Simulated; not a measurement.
# CH₃NSe: one molecule under many settings

Aim: run CH₃NSe under a spread of inputs, and see what each costs and gives.

Computed with an electronic-structure code, Gaussian basis. Level: the settings change from run to run.

## (1) The relaxed structure

The geometry comes from an earlier relaxation with PBE0-D4 in a triple-zeta def2 set; it is a stationary point.

6 atoms, charge 0, spin multiplicity 1.

Atoms are counted from 1 here; the program's logs count them from 0.

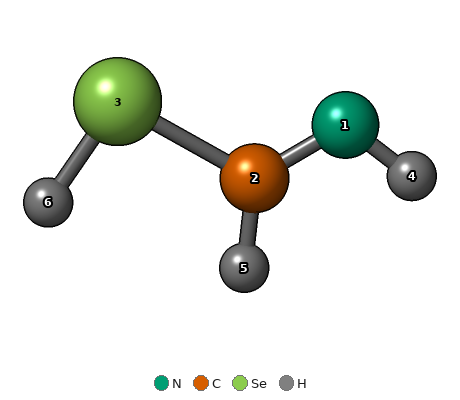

The structure; nitrogen teal, carbon orange, selenium green, hydrogen grey; atoms are numbered from 1 in the order of the file.

## (2) CAM-B3LYP/STO-3G

Options: D3(BJ) with three-body dispersion.

The input, in.yaml:

```yaml
crystal:
  periodic: [false, false, false]
  atoms:
    - {symbol: N, position_ang: [-0.811614, -1.103026, -0.417022]}
    - {symbol: C, position_ang: [-0.109947, -0.090599, -0.168257]}
    - {symbol: Se, position_ang: [0.730134, 0.076603, 1.530557]}
    - {symbol: H, position_ang: [-1.199214, -1.063106, -1.357980]}
    - {symbol: H, position_ang: [0.084432, 0.746486, -0.845508]}
    - {symbol: H, position_ang: [1.348209, 1.369743, 1.212010]}
basis:
  gaussian: {orbitals: STO-3G}
hamiltonian: {xc: {name: CAM-B3LYP}, dispersion: d3bjatm}
output: {forces: true}
```

On the command line:

```
dft run in.yaml --threads 2 --pin off --events-out ev --progress --plain --max-ram 4352MiB
```

Log:

```text
Functional definition: CAM-B3LYP
  name "CAM-B3LYP"
  cite "Yanai, Tew & Handy, Chem. Phys. Lett. 393, 51 (2004) doi:10.1016/j.cplett.2004.06.011"
  cite "Iikura, Tsuneda, Yanai & Hirao, J. Chem. Phys. 115, 3540 (2001) doi:10.1063/1.1383587"
  cite "Becke, Phys. Rev. A 38, 3098 (1988) doi:10.1103/PhysRevA.38.3098"
  cite "Lee, Yang & Parr, Phys. Rev. B 37, 785 (1988) doi:10.1103/PhysRevB.37.785"
  cite "Vosko, Wilk & Nusair, Can. J. Phys. 58, 1200 (1980) doi:10.1139/p80-159"
  parameter alpha = 0.19
  parameter beta = 0.46
  parameter omega = 0.33/bohr
  parameter ac = 0.81
  # Exact exchange under (alpha + beta erf(omega r))/r, Becke's under what is left of 1/r.
  exchange = (1 - alpha - beta)*b88_x + beta*b88_x_sr(omega) + alpha*exact_x + beta*exact_x_lr(omega)
  correlation = (1 - ac)*vwn5_c + ac*lyp_c
357 factors; integrals over basis functions are off by at most 4.0e-5 eV
119 factors; integrals over basis functions are off by at most 1.5e-6 eV
mean field evaluation 1: about -67163.0994 eV, gradient 2.7e1 eV
mean field evaluation 2: about -67161.7409 eV, gradient 3.8e1 eV
mean field evaluation 4: about -67165.4914 eV, gradient 6.8e-1 eV
mean field evaluation 8: about -67165.4620 eV, gradient 3.6e-3 eV
mean field -67165.46204482 eV, -2468.2852037617 hartree, gradient 1.4e-5 eV, S^2 0.000000; 0 other end points of the search recorded, 0 dependent functions left out
the calculation of the forces begins
reference -67165.46212220 eV, -2468.2852066055 hartree; 25, 25 occupied and 6, 6 virtual orbitals, 357 factors
Total energy: -67165.54727615 eV, -2468.2883359553 hartree
Atom 0 at    -0.811614    -1.103026    -0.417022 Å, force    -1.085905    -2.954053     1.474188 eV/Å
Atom 1 at    -0.109947    -0.090599    -0.168257 Å, force     1.730376     2.247297     0.948699 eV/Å
Atom 2 at     0.730134     0.076603     1.530557 Å, force     0.259201     0.316524     0.169172 eV/Å
Atom 3 at    -1.199214    -1.063106    -1.357980 Å, force    -0.822197     0.240850    -2.204682 eV/Å
Atom 4 at     0.084432     0.746486    -0.845508 Å, force     0.080283     0.412120    -0.369258 eV/Å
Atom 5 at     1.348209     1.369743     1.212010 Å, force    -0.161758    -0.262739    -0.018120 eV/Å
Dipole moment:     0.111704     0.475679    -0.382031 e Å
```

Run time: 0.5 s. Hardware: 2 threads of Arm Neoverse V2, shared host.

Largest force 3.475 eV/Å, dipole 2.98 D.

## (3) HSE06/aug-pcseg-2

Options: charge -1, multiplicity 2, coordinates scaled by 0.92, the search for lower states set to light.

The input, in.yaml:

```yaml
crystal:
  periodic: [false, false, false]
  atoms:
    - {symbol: N, position_ang: [-0.746685, -1.014784, -0.383660]}
    - {symbol: C, position_ang: [-0.101151, -0.083351, -0.154797]}
    - {symbol: Se, position_ang: [0.671724, 0.070475, 1.408112]}
    - {symbol: H, position_ang: [-1.103276, -0.978058, -1.249341]}
    - {symbol: H, position_ang: [0.077677, 0.686767, -0.777868]}
    - {symbol: H, position_ang: [1.240352, 1.260163, 1.115050]}
basis:
  gaussian: {orbitals: aug-pcseg-2}
total_charge: -1
magnetization: {spin_polarized: true, initial_magnetization: 1}
hamiltonian: {xc: {name: HSE06}}
scf: {lower_state_search: light}
```

The command is unchanged.

Log:

```text
Functional definition: HSE06
  name "HSE06"
  cite "Heyd, Scuseria & Ernzerhof, J. Chem. Phys. 118, 8207 (2003) doi:10.1063/1.1564060"
  cite "Krukau, Vydrov, Izmaylov & Scuseria, J. Chem. Phys. 125, 224106 (2006) doi:10.1063/1.2404663"
  cite "Heyd & Scuseria, J. Chem. Phys. 120, 7274 (2004) doi:10.1063/1.1668634"
  cite "Ernzerhof & Perdew, J. Chem. Phys. 109, 3313 (1998) doi:10.1063/1.476928"
  cite "Perdew, Burke & Ernzerhof, Phys. Rev. Lett. 77, 3865 (1996) doi:10.1103/PhysRevLett.77.3865"
  parent pbe
  parameter a = 0.25
  parameter omega = 0.11/bohr
  # The whole range is PBE's own exchange, as in plane waves. The composition of these papers is wPBEh.
  exchange = pbe_x - a*pbe_x_sr(omega) + a*exact_x_sr(omega)
  correlation = pbe_c
1026 factors; their error is unknown
119 factors; integrals over basis functions are off by at most 5.4e-6 eV
mean field evaluation 1: about -67906.3673 eV, gradient 3.8e1 eV
mean field evaluation 2: about -67804.8463 eV, gradient 1.0e2 eV
mean field evaluation 4: about -67913.3452 eV, gradient 1.2e1 eV
mean field evaluation 8: about -67914.0946 eV, gradient 5.2e-1 eV
mean field evaluation 16: about -67914.4734 eV, gradient 6.9e-3 eV
mean field evaluation 32: about -67914.4733 eV, gradient 1.4e-5 eV
mean field evaluation 64: about -67914.3354 eV, gradient 2.2e0 eV
mean field -67914.47334664 eV, -2495.8108614057 hartree, gradient 1.4e-5 eV, S^2 0.750071; 10 other end points of the search recorded, 0 dependent functions left out
reference -67914.47337728 eV, -2495.8108625315 hartree; 26, 25 occupied and 194, 195 virtual orbitals, 1026 factors
Total energy: -67914.47337728 eV, -2495.8108625315 hartree
```

Run time: 25 s. Hardware: 2 threads of Arm Neoverse V2, shared host; peak memory 1.1 GiB.

⟨S²⟩ 0.750.

## (4) CCSD(T)/6-31G

Set apart from the defaults: finite nuclei, relativity set to none, high accuracy, the search for lower states set to off.

The input, in.yaml:

```yaml
crystal:
  periodic: [false, false, false]
  atoms:
    - {symbol: N, position_ang: [-0.811614, -1.103026, -0.417022]}
    - {symbol: C, position_ang: [-0.109947, -0.090599, -0.168257]}
    - {symbol: Se, position_ang: [0.730134, 0.076603, 1.530557]}
    - {symbol: H, position_ang: [-1.199214, -1.063106, -1.357980]}
    - {symbol: H, position_ang: [0.084432, 0.746486, -0.845508]}
    - {symbol: H, position_ang: [1.348209, 1.369743, 1.212010]}
basis:
  gaussian: {orbitals: 6-31G, nuclear_model: gaussian}
hamiltonian: {xc: {name: HF}, pseudopotentials: {relativity: none}}
correlation: {method: ccsd_t}
accuracy: high
scf: {lower_state_search: off}
```

The command is unchanged.

Log:

```text
Functional definition: HF
  name "HF"
  cite "Fock, Z. Phys. 61, 126 (1930) doi:10.1007/BF01340294"
  parent pbe
  exchange = exact_x
  correlation = 0
these checks for a lower state are left out or cut short: stability, starts, cluster_reference, orbital_swaps, neighbouring_geometries, increment
1109 factors; integrals over basis functions are off by at most 4.4e-9 eV
mean field evaluation 1: about -67847.4455 eV, gradient 3.0e1 eV
mean field evaluation 2: about -67847.4523 eV, gradient 3.0e1 eV
mean field evaluation 4: about -67849.9225 eV, gradient 2.5e0 eV
mean field evaluation 8: about -67849.9750 eV, gradient 1.6e-1 eV
mean field -67849.97510931 eV, -2493.4405949023 hartree, gradient 2.1e-8 eV, S^2 0.000000; 0 other end points of the search recorded, 0 dependent functions left out
11 core orbitals not correlated: weight in the atoms' cores, before any rotation towards them, 1.000 or more for the frozen orbitals, at most 0.000 for the correlated occupied ones
reference -67849.97510931 eV, -2493.4405949023 hartree; 14, 14 occupied and 28, 28 virtual orbitals, 1109 factors
second order -10.84775151 eV of doubles, -0.00000000 eV of singles
cycle   1  -10.82502506 eV  change    2.3e-2 eV  update   8.3e-2
cycle   2  -11.18515532 eV  change   -3.6e-1 eV  update   2.9e-2
cycle   3  -11.26860290 eV  change   -8.3e-2 eV  update   1.4e-2
cycle   4  -11.26569073 eV  change    2.9e-3 eV  update   3.4e-3
cycle   5  -11.26905879 eV  change   -3.4e-3 eV  update   1.1e-3
cycle   6  -11.26914444 eV  change   -8.6e-5 eV  update   2.8e-4
cycle   7  -11.26895010 eV  change    1.9e-4 eV  update   8.6e-5
cycle   8  -11.26897010 eV  change   -2.0e-5 eV  update   2.6e-5
cycle   9  -11.26898378 eV  change   -1.4e-5 eV  update   9.0e-6
cycle  10  -11.26897955 eV  change    4.2e-6 eV  update   3.3e-6
cycle  11  -11.26898155 eV  change   -2.0e-6 eV  update   1.2e-6
cycle  12  -11.26898138 eV  change    1.8e-7 eV  update   4.5e-7
cycle  13  -11.26898157 eV  change   -2.0e-7 eV  update   1.6e-7
cycle  14  -11.26898166 eV  change   -8.6e-8 eV  update   6.1e-8
cycle  15  -11.26898165 eV  change    8.7e-9 eV  update   3.0e-8
cycle  16  -11.26898031 eV  change    1.3e-6 eV  update   1.7e-7
cycle  17  -11.26898017 eV  change    1.5e-7 eV  update   5.8e-8
cycle  18  -11.26898005 eV  change    1.2e-7 eV  update   2.4e-8
cycle  19  -11.26898003 eV  change    2.0e-8 eV  update   7.5e-9
cycle  20  -11.26898003 eV  change   -1.2e-9 eV  update   2.8e-9
perturbative correction -0.24712727 eV, -0.0090817598 hartree
Total energy: -67861.49121661 eV, -2493.8638040398 hartree
Checks for a lower state left out: stability, starts, cluster_reference, orbital_swaps, neighbouring_geometries, increment
```

Run time: 1.2 s. Hardware: 2 threads of Arm Neoverse V2, shared host.

T1 0.010.

## (5) B3LYP5/x2c-TZVPPall

Options: a grid of angular degree 47, a point charge of -1.00 e beside it, the search for lower states set to off.

Changes to in.yaml since step 4:

```diff
@@ -10,6 +10,5 @@
 basis:
-  gaussian: {orbitals: 6-31G, nuclear_model: gaussian}
-hamiltonian: {xc: {name: HF}, pseudopotentials: {relativity: none}}
-correlation: {method: ccsd_t}
-accuracy: high
+  gaussian: {orbitals: x2c-TZVPPall, final_grid: {core_spheres: 20, valence_spheres: 16, degree: 47}, point_charges: [{charge: -1.00, position_ang: [5.691, 0.683, -0.795]}]}
+hamiltonian: {xc: {name: B3LYP5}}
 scf: {lower_state_search: off}
+output: {forces: true}
```

Launched as before.

Log:

```text
Functional definition: B3LYP5
  name "B3LYP5"
  cite "Stephens, Devlin, Chabalowski & Frisch, J. Phys. Chem. 98, 11623 (1994) doi:10.1021/j100096a001"
  cite "Becke, Phys. Rev. A 38, 3098 (1988) doi:10.1103/PhysRevA.38.3098"
  cite "Lee, Yang & Parr, Phys. Rev. B 37, 785 (1988) doi:10.1103/PhysRevB.37.785"
  cite "Vosko, Wilk & Nusair, Can. J. Phys. 58, 1200 (1980) doi:10.1139/p80-159"
  parameter a0 = 0.2
  parameter ax = 0.72
  parameter ac = 0.81
  exchange = (1 - a0 - ax)*slater_x + ax*b88_x + a0*exact_x
  correlation = (1 - ac)*vwn5_c + ac*lyp_c
these checks for a lower state are left out or cut short: stability, starts, cluster_reference, orbital_swaps, neighbouring_geometries, increment
923 factors; their error is unknown
mean field evaluation 1: about -68682.1508 eV, gradient 7.3e1 eV
mean field evaluation 2: about -68587.5020 eV, gradient 1.6e2 eV
mean field evaluation 4: about -68692.7077 eV, gradient 2.2e1 eV
mean field evaluation 8: about -68693.7658 eV, gradient 1.1e-1 eV
mean field evaluation 16: about -68693.9968 eV, gradient 4.6e-4 eV
mean field -68693.99678464 eV, -2524.4578193722 hartree, gradient 8.3e-6 eV, S^2 0.000000; 0 other end points of the search recorded, 0 dependent functions left out
the calculation of the forces begins
reference -68693.99699460 eV, -2524.4578270881 hartree; 25, 25 occupied and 127, 127 virtual orbitals, 923 factors
Total energy: -68693.99699460 eV, -2524.4578270881 hartree
Relativity: scalar
Atom 0 at    -0.811614    -1.103026    -0.417022 Å, force    -0.291513    -0.267891    -0.121988 eV/Å
Atom 1 at    -0.109947    -0.090599    -0.168257 Å, force     0.131753     0.310711    -0.034792 eV/Å
Atom 2 at     0.730134     0.076603     1.530557 Å, force     0.059214     0.072657     0.176608 eV/Å
Atom 3 at    -1.199214    -1.063106    -1.357980 Å, force     0.028641    -0.016799    -0.034010 eV/Å
Atom 4 at     0.084432     0.746486    -0.845508 Å, force     0.026541    -0.091339     0.025161 eV/Å
Atom 5 at     1.348209     1.369743     1.212010 Å, force     0.086635    -0.043062    -0.012503 eV/Å
Dipole moment:     0.280972     0.464022    -0.296305 e Å
Checks for a lower state left out: stability, starts, cluster_reference, orbital_swaps, neighbouring_geometries, increment
```

It took 2.4 s on 2 threads of Arm Neoverse V2, shared host.

Largest force 0.414 eV/Å, dipole 2.97 D.

[end of part 1 of 2]
